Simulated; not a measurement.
# Field-gradient calculation, with input and output: MnZn26S27 (charge +1) (part 4 of 4)

The same run, continued: MnZn26S27 (defect cell, 54 atoms in the cell, total charge +1); DFT, PBE, plane waves, PAW, Ueff = 6 eV on Mn d, spin-polarised; cutoff 420 eV, 2×2×2 k-mesh, Fermi–Dirac smearing of 0.01 eV, collinear spins. The structure derives from an entry of the Crystallography Open Database.

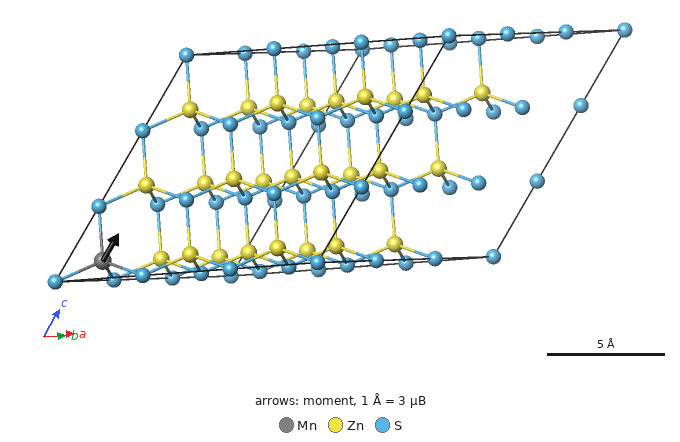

**Figure 1.** Magnetic moments of the sites as black arrows (ball-and-stick view of the cell of the calculation, seen at an oblique angle); small moments hardly show. The run is collinear, so the axis drawn is arbitrary. Site moments: Mn1 (4.23 μB). They are counted near the atoms and needn't add up to the moment of the cell. Atoms are counted from 1 in the order of the input.

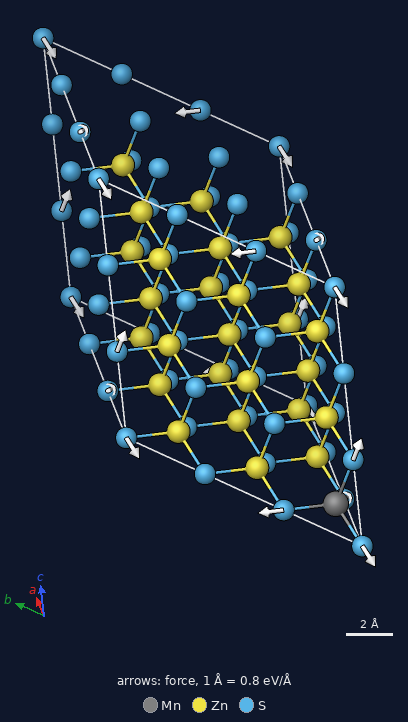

**Figure 2.** Forces on the atoms as white arrows (ball-and-stick view of the cell of the calculation, seen at an oblique angle); the smallest are left out. The largest act on S28, S29, S31, S37 (0.96 eV/Å). Atoms are counted from 1 in the order of the input and aren't labelled in the picture. The geometry is not a stationary point of this energy.

Key numbers:

- outcome: converged
- electrons treated: 488
- free energy: −114597.3778 eV
- Fermi energy: 5.698 eV
- net moment of the cell: 4.75 μB
- integrated absolute moment: 5.16 μB
- pressure: 1.98 GPa
- field gradient V_zz (10²¹ V/m²): Mn 0.0000, Zn 0.18, Zn 0.18, Zn 0.18, Zn −0.0404, Zn 0.18, Zn 0.18, Zn 0.18 (the first 8 of 54 sites)
- largest force (length of the vector): 0.959 eV/Å
- wall time: 1.9 min (CPU time 7.4 min)
- peak memory: 6.1 GiB

Notes:

Settings noted for this run: hamiltonian.hubbard = {"sites": [{"species": "Mn", "l": "d", "u_eff": 6.0}], "double_counting": "fll"}, scf.algorithm = "density_mixing". The cell is charged and computed with a neutralising background, so its energy and pressure depend on the cell and aren't those of a real crystal.

Hardware: 4 threads of Arm Neoverse V1. The host was shared, and the program was a development build.
